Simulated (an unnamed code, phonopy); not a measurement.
# CaS (Oldhamite, Fm-3m): thermal expansion from first principles, part 2 of 2

Wanted: α(T), C_P(T) and B(T) of CaS (Oldhamite) in the quasi-harmonic approximation.

What experiment has found for this phase:
- heat capacity C_P per formula unit 47.4 J/mol/K near room temperature (given in “High-Throughput Prediction of Finite-Temperature Properties using the Quasi-Harmonic Approximation”, 2016, arXiv:1603.06924)

unnamed code; DFT RPBE, scalar-relativistic, plane waves, PAW.

So far. Step 2 (A first coarse run): The start is under 3.0 GPa at this level and looks like an insulator or semiconductor on this mesh. Step 4 (Relaxing to small residual forces and stress): The residual pressure is -0.0036 GPa, small enough for phonons. The relaxed cell has a = 5.787 Å (conventional setting).

The database entry behind the starting cell differs from later determinations by our own check (0.1 to 0.3 % short, probably kX units), so it need not match the best structure at ambient conditions.

## Step 6: Phonons on strained cells

The study relaxes the crystal at several strains, solves the phonons on some of them and minimises the free energy at each temperature (static energy, vibrations, the electrons in a metal, and PV under a set pressure); the q-mesh sets how far the force constants reach.

File input.yaml:

```yaml
crystal:
  lattice:
    - [0.0, 2.893559135, 2.893559135]
    - [2.893559135, 0.0, 2.893559135]
    - [2.893559135, 2.893559135, 0.0]
  atoms:
    - { symbol: Ca, position: [0.0, 0.0, 0.0] }
    - { symbol: S, position: [0.5, 0.5, 0.5] }
kpoints:
  mp_grid: { grid: [8, 8, 8] }
hamiltonian:
  xc: rpbe
scf:
  occupations: { method: fixed }
output:
  eigenvalues: true
phonons:
  method: dfpt
  qmesh: [4, 4, 4]
  temperatures: { t_max: 800.0, t_step: 50 }
  thermal_expansion: {}
```

The run is started by

```console
$ dft run input.yaml --threads 4 --pin off --max-ram 8192MiB --backend cpu --events-out ev --progress --plain --runs-dir out
```

Numbers of over 12 decimals in the logs are rounded to 6 here.

Output:

```text
[...]
Crystal: 2 atoms, lattice volume = 48.454 Å³
Basis set: ecut = 487.2 eV, 1243 PW (Γ), exchange–correlation on 60×60×60 points (8 copies of the dense FFT grid, shifted against one another)
Bands: 12, of which v1, the nominal top of the filled ones, is band 8 counted from 1 (7 counted from 0)
Symmetry: 48 space group operations
[...]
k-points: 29 of 512
[...]
SCF iter   1: F=—  HF=-2730.997364 eV  |F-HF|=—  |Δ(HF+E_count)|=         —  Δρ=2.38e-3  dr2=2.91e-3  ethr=1.77e-3  ⟨swp⟩=4.4  Hψ=1963  notcnv=0  defer=19
[...]
SCF iter   8: F=-2730.997261 eV  HF=-2730.997261 eV  |F-HF|=1.73e-11  |Δ(HF+E_count)|=  3.37e-11  Δρ=1.51e-7  dr2=1.83e-11  ethr=1.00e-12  ⟨swp⟩=7.4  Hψ=2136  notcnv=0
SCF 1 converged in 8 iterations: F = -2730.997261 eV  dr2 = 1.83e-11
[...]
relax step   1: F+E_penalty+E_count = -2730.99726088 eV  Δ(F+E_penalty+E_count) = +0.000e0 eV  max|allowed force component| = 4.898e-30 eV/Å  Δτ_max = 0.0000 Å  (8 SCF iters, accepted)
SCF converged after 8 iterations
Free energy (F): -2730.997261 eV
[...]
Internal energy: -2730.997261 eV  (E = F + TS)
E sigma→0 (E₀):  -2730.997261 eV
Fermi energy:    5.591263 eV
[...]
--- Stress (GPa, compression-positive) ---
       -0.003217       0.000000       0.000000
        0.000000      -0.003217      -0.000000
        0.000000       0.000000      -0.003217
  P = ⅓ Tr σ = -0.0032 GPa (-0.032 kbar)
--- Band table (eV; the first three rows and the last of 29) ---
  k-point 0: bands = [... 4 lower, -5.5572, 5.5913, 5.5913, 5.5913, 9.6494, 9.8565, 9.8565, 9.8565]
  k-point 1: bands = [... 4 lower, -5.4637, 4.9823, 5.3929, 5.3929, 9.8193, 10.0666, 10.0666, 10.4113]
  k-point 2: bands = [... 4 lower, -5.2272, 3.9003, 4.9950, 4.9950, 9.9493, 10.6007, 10.6007, 11.6623]
  k-point 28: bands = [... 4 lower, -4.8996, 3.9304, 3.9304, 4.1663, 10.4558, 10.4558, 11.5206, 11.8571]
── thermal expansion: 3 new cells, 3 in all ──
thermal expansion: relaxation of cell 2
thermal expansion: relaxation of cell 3
── thermal expansion: 2 new cells, 5 in all ──
thermal expansion: relaxation of cell 4
thermal expansion: lower-state search of cell 4
thermal expansion: phonons of cell 4
thermal expansion: relaxation of cell 5
thermal expansion: phonons of cell 5
── thermal expansion: 6 new cells, 11 in all ──
thermal expansion: relaxation of cell 6
thermal expansion: relaxation of cell 7
thermal expansion: relaxation of cell 8
thermal expansion: relaxation of cell 9
thermal expansion: relaxation of cell 10
thermal expansion: relaxation of cell 11
thermal expansion: phonons of cell 6
thermal expansion: phonons of cell 7
thermal expansion: phonons of cell 8
--- Relaxed structure (1 steps of the walk, 1 accepted, 0 SCFs on fresh bases) ---
  F+E_penalty+E_count = -2730.99726088 eV   max|allowed force component| = 4.898e-30 eV/Å
  atoms:
    - { symbol: Ca, position: [0.0, 0.0, 0.0] }
    - { symbol: S, position: [0.5, 0.5, 0.5] }
--- Thermal expansion: 11 cells in 3 rounds, 0 GPa ---
  no lower state was reached at cell 4
  without vibrations: a 4.09203, b 4.09203, c 4.09203 Å, V 48.4507 Å³, B 51.59 GPa
  at 0 K: a 4.10158, b 4.10158, c 4.10158 Å, V 48.7908 Å³, B 50.58 GPa
  zero-point expansion: a +0.233, b +0.233, c +0.233, V +0.702 %
      T/K        a/Å        b/Å        c/Å       V/Å³ | expansion of a, b, c, V (1e-6/K)   | that of V in the mean from 25 °C | C_P, C_V (J/mol K of the cell) | B_T, B_S (GPa)
     0.00    4.10158    4.10158    4.10158    48.7908 |    0.00    0.00    0.00    0.00 |   34.26 |     0.000     0.000 |    50.58    50.58
   100.00    4.10317    4.10317    4.10317    48.8477 |   10.31   10.31   10.31   30.93 |   45.73 |    29.537    29.396 |    50.08    50.32
   200.00    4.10880    4.10880    4.10880    49.0489 |   15.88   15.88   15.88   47.64 |   50.73 |    43.840    43.186 |    48.80    49.54
   298.15    4.11564    4.11564    4.11564    49.2943 |   17.81   17.81   17.81   53.42 |       - |    47.933    46.735 |    47.42    48.63
   350.00    4.11952    4.11952    4.11952    49.4337 |   18.49   18.49   18.49   55.46 |   54.55 |    49.084    47.588 |    46.66    48.12
   450.00    4.12737    4.12737    4.12737    49.7171 |   19.60   19.60   19.60   58.80 |   56.49 |    50.603    48.501 |    45.13    47.09
   550.00    4.13569    4.13569    4.13569    50.0182 |   20.65   20.65   20.65   61.96 |   58.31 |    51.739    48.969 |    43.54    46.00
   650.00    4.14447    4.14447    4.14447    50.3374 |   21.76   21.76   21.76   65.28 |   60.14 |    52.756    49.240 |    41.87    44.86
   750.00    4.15374    4.15374    4.15374    50.6761 |   22.98   22.98   22.98   68.93 |   62.04 |    53.773    49.409 |    40.12    43.67
   800.00    4.15858    4.15858    4.15858    50.8536 |   23.65   23.65   23.65   70.94 |   63.03 |    54.306    49.471 |    39.22    43.05
  the static fit leaves 0.000 meV an atom of the energies and, of the stresses, 0.000 GPa of each cell's largest along a strain (root mean squares over the cells), whose Pulay part it has at -0.004 GPa
  vibrations' free energy: its fit leaves 0.0003 meV an atom at the most
  the electrons' free energy at temperature is not in it: every band gap is over 0.83 eV
  free energies summed between the sampled wave vectors
  estimated error of the fitted expansion in any direction: up to 0.112e-6/K, at 700 K (an estimate, not a bound: it was exceeded on models of known expansion)
  by sums over the sampled wave vectors an expansion of the volume parts by up to 0.25e-6/K
  by a static energy of one degree less an expansion of the volume parts by up to 0.09e-6/K
  the FFT grids of the static calculations differ: 30 × 30 × 30, 32 × 32 × 32
  band gaps on the cells' k-points are 2.526 to 2.724 eV
```

The job ended after 8.5 min (4 threads of Arm Neoverse V2, shared host; peak memory 1.1 GiB; 33 min of CPU time).

This step gave:

```yaml
pressure: -0.003217 GPa
volume_expansion_coefficient_at_298_k: 53.42 1e-6/K
c_p_at_298_k: 23.97 J/mol-atom/K
entropy_at_298_k: 30.65 J/mol-atom/K
isothermal_bulk_modulus_at_298_k: 47.42 GPa
grueneisen_parameter_at_298_k: 1.609
volume_at_298_k: 24.65 Å³/atom
principal_linear_expansion_coefficients_at_298_k: 17.81, 17.81, 17.81 1e-6/K
```

Strained cells of the study; zero-point energy where phonons were solved; the pressures are stresses at a fixed cutoff and can carry an offset from the finite basis. Expansion cells, by row:

```
cell  |a| (Å)  |b| (Å)  |c| (Å)  V (Å³/atom)  E - E_lowest (meV/atom)  pressure, compression positive (GPa)  gap (eV)  zero-point energy (meV/atom)
   1    4.092    4.092    4.092        24.23                        0                                -0.007     2.586                             -
   2    4.125    4.125    4.125        24.81                    2.203                                -1.181      2.63                             -
   3     4.06     4.06     4.06        23.65                    2.254                                 1.287     2.539                             -
   4    4.092    4.092    4.092        24.23                        0                                -0.014     2.587                         34.03
   5    4.113    4.113    4.113         24.6                    0.887                                -0.762     2.614                         33.22
   6    4.135    4.135    4.135        24.99                    3.692                                 -1.51     2.642                         32.36
   7    4.156    4.156    4.156        25.38                    8.185                                -2.187     2.667                         31.53
   8    4.178    4.178    4.178        25.78                    14.37                                -2.822     2.691                          30.7
   9    4.052    4.052    4.052        23.52                    3.518                                 1.626     2.526                             -
  10    4.072    4.072    4.072        23.87                    0.859                                 0.781     2.557                             -
  11    4.211    4.211    4.211         26.4                    27.12                                -3.721     2.724                             -
```

Quasi-harmonic; a, b, c are the run's own cell vectors. Expansion, by row:

```
T (K)  a (Å)  b (Å)  c (Å)  alpha (deg)  beta (deg)  gamma (deg)  cell volume (Å³/cell)  alpha_a (1e-6/K)  alpha_b (1e-6/K)  alpha_c (1e-6/K)  alpha_V (1e-6/K)  C_P (J/mol-atom/K)  C_V (J/mol-atom/K)  S (J/mol-atom/K)  B_T (GPa)  B_S (GPa)  Grueneisen  extrapolation  fit error (1e-6/K)
    0  4.102  4.102  4.102           60          60           60                  48.79                 0                 0                 0                 0                   0                   0                 0      50.58      50.58           -              0                   0
   50  4.102  4.102  4.102           60          60           60                   48.8              3.13              3.13              3.13               9.4               4.956               4.953             1.704      50.51      50.55       1.409              0                0.01
  100  4.103  4.103  4.103           60          60           60                  48.85             10.31             10.31             10.31             30.93               14.77                14.7             8.437      50.08      50.32        1.55              0                0.02
  150  4.106  4.106  4.106           60          60           60                  48.94                14                14                14             41.99                19.6               19.41             15.46      49.47      49.96       1.577              0                0.03
  200  4.109  4.109  4.109           60          60           60                  49.05             15.88             15.88             15.88             47.64               21.92               21.59             21.46       48.8      49.54        1.59              0                0.02
  250  4.112  4.112  4.112           60          60           60                  49.17             17.02             17.02             17.02             51.06                23.2               22.73              26.5      48.11      49.09         1.6              0                0.01
298.1  4.116  4.116  4.116           60          60           60                  49.29             17.81             17.81             17.81             53.42               23.97               23.37             30.65      47.42      48.63       1.609              0                0.03
  300  4.116  4.116  4.116           60          60           60                   49.3             17.83             17.83             17.83              53.5               23.99               23.39              30.8      47.39      48.61       1.609              0                0.03
  350   4.12   4.12   4.12           60          60           60                  49.43             18.49             18.49             18.49             55.46               24.54               23.79             34.55      46.66      48.12       1.619              0                0.05
  400  4.123  4.123  4.123           60          60           60                  49.57             19.06             19.06             19.06             57.19               24.96               24.06             37.85       45.9      47.61       1.628              0                0.06
  450  4.127  4.127  4.127           60          60           60                  49.72              19.6              19.6              19.6              58.8                25.3               24.25             40.81      45.13      47.09       1.638              0                0.06
  500  4.131  4.131  4.131           60          60           60                  49.87             20.13             20.13             20.13             60.38                25.6               24.39             43.49      44.35      46.55       1.649              0                0.05
  550  4.136  4.136  4.136           60          60           60                  50.02             20.65             20.65             20.65             61.96               25.87               24.48             45.94      43.54         46        1.66              0                0.02
  600   4.14   4.14   4.14           60          60           60                  50.18              21.2              21.2              21.2             63.59               26.13               24.56             48.21      42.72      45.44       1.671              0                0.05
  650  4.144  4.144  4.144           60          60           60                  50.34             21.76             21.76             21.76             65.28               26.38               24.62             50.31      41.87      44.86       1.683              0                0.09
  700  4.149  4.149  4.149           60          60           60                   50.5             22.35             22.35             22.35             67.05               26.63               24.67             52.27      41.01      44.27       1.695              0                0.11
  750  4.154  4.154  4.154           60          60           60                  50.68             22.98             22.98             22.98             68.93               26.89                24.7             54.12      40.12      43.67       1.708              0                0.11
  800  4.159  4.159  4.159           60          60           60                  50.85             23.65             23.65             23.65             70.94               27.15               24.74             55.86      39.22      43.05       1.722              0                0.08
```

The expansion coefficient by temperature; values in 1e-6/K:

```
temperature (K)  volume  principal 1
              0       0            0
             50     9.4         3.13
            100    30.9         10.3
            150    42.0           14
            200    47.6         15.9
            250    51.1         17.0
            298    53.4         17.8
            300    53.5         17.8
            350    55.5         18.5
            400    57.2         19.1
            450    58.8         19.6
            500    60.4         20.1
            550    62.0         20.6
            600    63.6         21.2
            650    65.3         21.8
            700    67.0         22.4
            750    68.9         23.0
            800    70.9         23.6
```

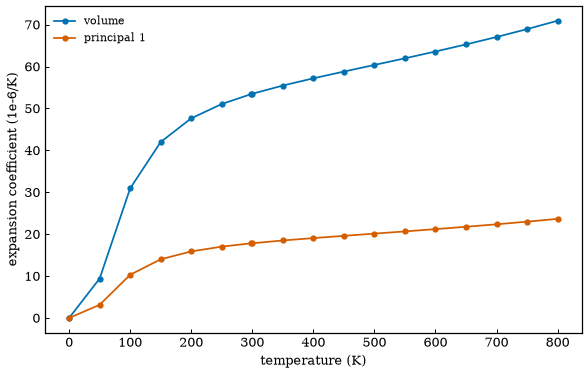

Expansion coefficient against temperature.

At 298 K the volume expansion is 53.4 × 10⁻⁶/K and B_T is 47.4 GPa. The program raised the cutoff to 487.2 eV by itself: with no cutoff typed, the study takes about 1.16 times the default for its relaxations and scales it with the volume for the phonons.

## Step 7: Quasi-harmonic fit by phonopy

This step: DFT RPBE, scalar-relativistic, plane waves, PAW (phonopy 4.10.0).

This step gave:

| Property | Result |
| --- | --- |
| volume expansion coefficient at 300 K | 53.42 1e-6/K |
| isothermal bulk modulus at 300 K | 47.39 GPa |
| C_P at 300 K | 24.06 J/mol-atom/K |
| Grüneisen parameter at 300 K | 1.607 |

Table of energy (each curve on its own zero) by volume; values in meV/atom:

```
volume (Å³/atom)  static  F at 0 K  F at 300 K  F at 800 K
          24.230       0      1.66        4.15        10.5
          24.595    0.89      1.74        3.08        6.45
          24.991    3.69      3.68        3.74        3.83
          25.380    8.18      7.35        6.09        2.89
          25.775    14.4      12.7        10.1        3.45
```

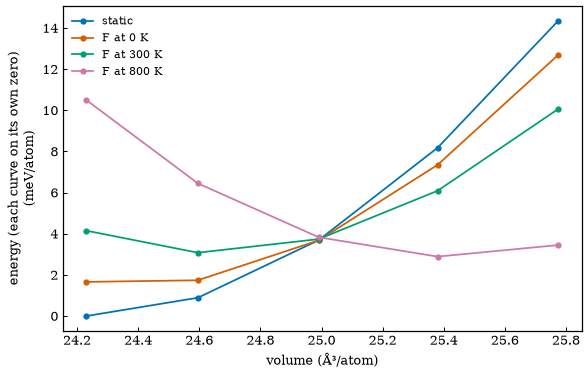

Energy (each curve on its own zero), plotted against volume.

Phonopy-qha, vinet fit of F(V) at each temperature. Qha vinet, by row:

```
T (K)  fitted volume (Å³/atom)  alpha_V (1e-6/K)  B_T (GPa)  C_P (J/mol-atom/K)  Grueneisen
  100                    24.42             29.08      50.07               14.29       1.457
  150                    24.47             41.12      49.47               19.57       1.545
  200                    24.52             47.28       48.8                  22       1.578
  250                    24.59              50.9      48.11               23.28       1.595
  300                    24.65             53.42      47.39               24.06       1.607
  350                    24.72             55.41      46.66                24.6       1.618
  400                    24.79             57.16      45.91               25.01       1.628
  450                    24.86             58.79      45.14               25.34       1.638
  500                    24.93             60.37      44.35               25.63       1.649
  550                    25.01             61.97      43.54                25.9        1.66
  600                    25.09              63.6      42.72               26.15       1.671
  650                    25.17             65.29      41.88                26.4       1.683
  700                    25.25             67.07      41.01               26.65       1.696
  750                    25.34             68.95      40.13                26.9       1.709
```

The volume expansion coefficient by temperature; values in 1e-6/K:

```
temperature (K)  phonopy-qha, Vinet  unnamed's own study
            100                29.1                30.9
            150                41.1                42.0
            200                47.3                47.6
            250                50.9                51.1
            300                53.4                53.5
            350                55.4                55.5
            400                57.2                57.2
            450                58.8                58.8
            500                60.4                60.4
            550                62.0                62.0
            600                63.6                63.6
            650                65.3                65.3
            700                67.1                67.0
            750                69.0                68.9
```

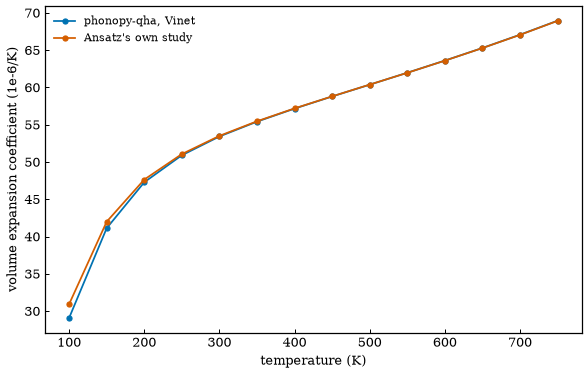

Volume expansion coefficient against temperature.

The fit gives a volume expansion of 53.4 × 10⁻⁶/K at 300 K, against 53.4 at 298 K from the study itself, whose static fit uses more cells.

## Step 8: What came out

| Quantity | Value |
| --- | --- |
| settings of these figures | RPBE, 487.2 eV, k 8×8×8, q 4×4×4 |
| volume expansion coefficient at 298 K | 53.42 1e-6/K |
| C_P at 298 K | 23.97 J/mol-atom/K |
| entropy at 298 K | 30.65 J/mol-atom/K |
| isothermal bulk modulus at 298 K | 47.42 GPa |
| Grüneisen parameter at 298 K | 1.609 |
| volume at 298 K | 24.65 Å³/atom |
| principal linear expansion coefficients at 298 K | 17.81, 17.81, 17.81 1e-6/K |

Near room temperature CaS (Oldhamite) expands by 53.4 × 10⁻⁶/K in volume by RPBE, with C_P = 24.0 J/(mol K) per mole of atoms and B_T = 47.4 GPa. C_P at room temperature is 96 % of the classical 3R an atom; C_V is 94 %, and the rest is expansion work. A measured heat capacity per formula unit near room temperature is 47.4 J/mol/K (arXiv:1603.06924); the calculated 47.9 J/mol/K differs by +1 %. The PAW files were made for PBE and are used here under another functional, for which the program regenerates the frozen cores.

[Logs are printed without paths, hosts, clocks, repeated set-up lines and the standing remarks that a program may print on its own settings, such as how far it seeks lower states.]

[Hosts, paths, dates, database ids (printed as entryN), source tags and the programs' standing remarks are cut or masked in the printed files.]

[A step with changed settings may run another functional than the one named; its input shows which.]
